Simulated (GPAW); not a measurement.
System: PbS₂, space group I4/mcm (No. 140).

Input file:
```
from ase import Atoms
from ase.eos import EquationOfState
from ase.io import Trajectory
from ase.units import GPa
from gpaw import GPAW, PW

atoms = Atoms(['Pb', 'Pb', 'S', 'S', 'S', 'S'],
              cell=[[-3.07496717, 3.07496717, 3.77659835],
                    [3.07496717, -3.07496717, 3.77659835],
                    [3.07496717, 3.07496717, -3.77659835]],
              scaled_positions=[[0.25, 0.25, 0.0],
                                [0.75, 0.75, 0.0],
                                [0.380968025, 0.119031975, 0.5],
                                [0.619031975, 0.880968025, 0.5],
                                [0.880968025, 0.380968025, 0.26193605],
                                [0.119031975, 0.619031975, 0.73806395]],
              pbc=True)

traj = Trajectory('eos.traj', 'w')
volumes, energies = [], []
for x in [0.94, 0.96, 0.98, 1.0, 1.02, 1.04, 1.06]:
    a = atoms.copy()
    a.set_cell(atoms.cell * x**(1 / 3), scale_atoms=True)
    calc = GPAW(mode=PW(600),
                xc='LDA',
                kpts={'size': (4, 4, 4), 'gamma': True},
                occupations={'name': 'fermi-dirac', 'width': 0.05},
                nbands=43,
                convergence={'density': 1e-05, 'energy': 1e-05},
                maxiter=150,
                txt=f'eos-{x:.2f}.txt')
    a.calc = calc
    energies.append(a.get_potential_energy(force_consistent=True))
    volumes.append(a.get_volume())
    p = -a.get_stress()[:3].mean() / GPa
    calc.write(f'eos-{x:.2f}.gpw')
    traj.write(a)
    print(f'{x:.2f} {volumes[-1]:10.4f} A^3 {energies[-1]:14.6f} eV {p:9.3f} GPa', flush=True)

v0, e0, B = EquationOfState(volumes, energies, eos='birchmurnaghan').fit()
print(f'V0 = {v0:.4f} A^3, E0 = {e0:.6f} eV, B0 = {B / GPa:.2f} GPa')
```

Command:
```bash
OMP_NUM_THREADS=1 python run.py
```

Calculation (GPAW 26.7.0): PAW DFT in plane waves, on a grid or in atomic orbitals, no spin polarisation; energies at scaled volumes of the given cell, shape and fractions fixed, counted from the fit's minimum, third-order Birch-Murnaghan fit. Level: LDA.

k mesh 4×4×4; occupations Fermi–Dirac; smearing width 0.05 eV; potentials GPAW PAW data sets (gpaw data 1.2.1); wave cutoff 600 eV; program settings basis pw.

Describe the result: the energy and pressure against volume. The volume takes the values 22.38, 22.85, 23.33, 23.81, 24.28, 24.76, 25.23 Å³/atom.

A third-order Birch–Murnaghan fit gives V0 = 22.48 Å³/atom, B0 = 72.4 GPa and B′ = 4.5. The energy rises from 0.10 meV/atom at volume 22.38 Å³/atom to 61.74 meV/atom at 25.23 Å³/atom. The pressure falls from 0.25 GPa at volume 22.38 Å³/atom to −6.50 GPa at 25.23 Å³/atom, and changes sign near 22.46 Å³/atom.

```
volume (Å³/atom)  energy (meV/atom)  pressure (GPa)
           22.38               0.10            0.25
           22.85               1.39           -1.22
           23.33               6.83           -2.54
           23.81              15.98           -3.71
           24.28              28.42           -4.76
           24.76              43.78           -5.68
           25.23              61.74           -6.50
```

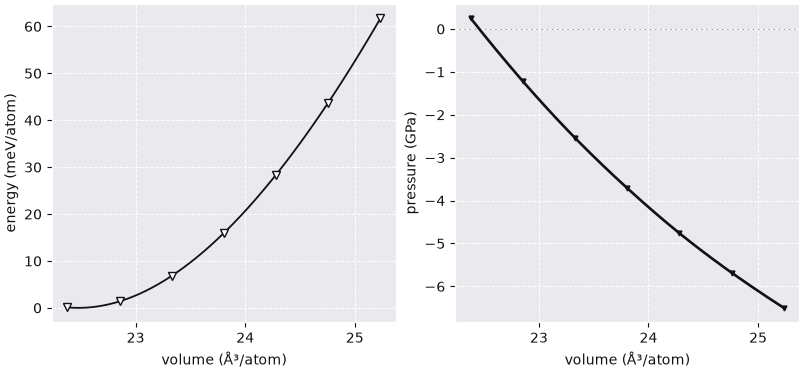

Note: spin-orbit coupling left out, heavy elements; shape and atomic fractions are frozen while scaling, which makes layered, chain and framework solids too stiff.

The LDA equation of state behind this (6 atoms in its input) took 8.2 min on one thread of Arm Neoverse V1. The host was shared with other jobs.
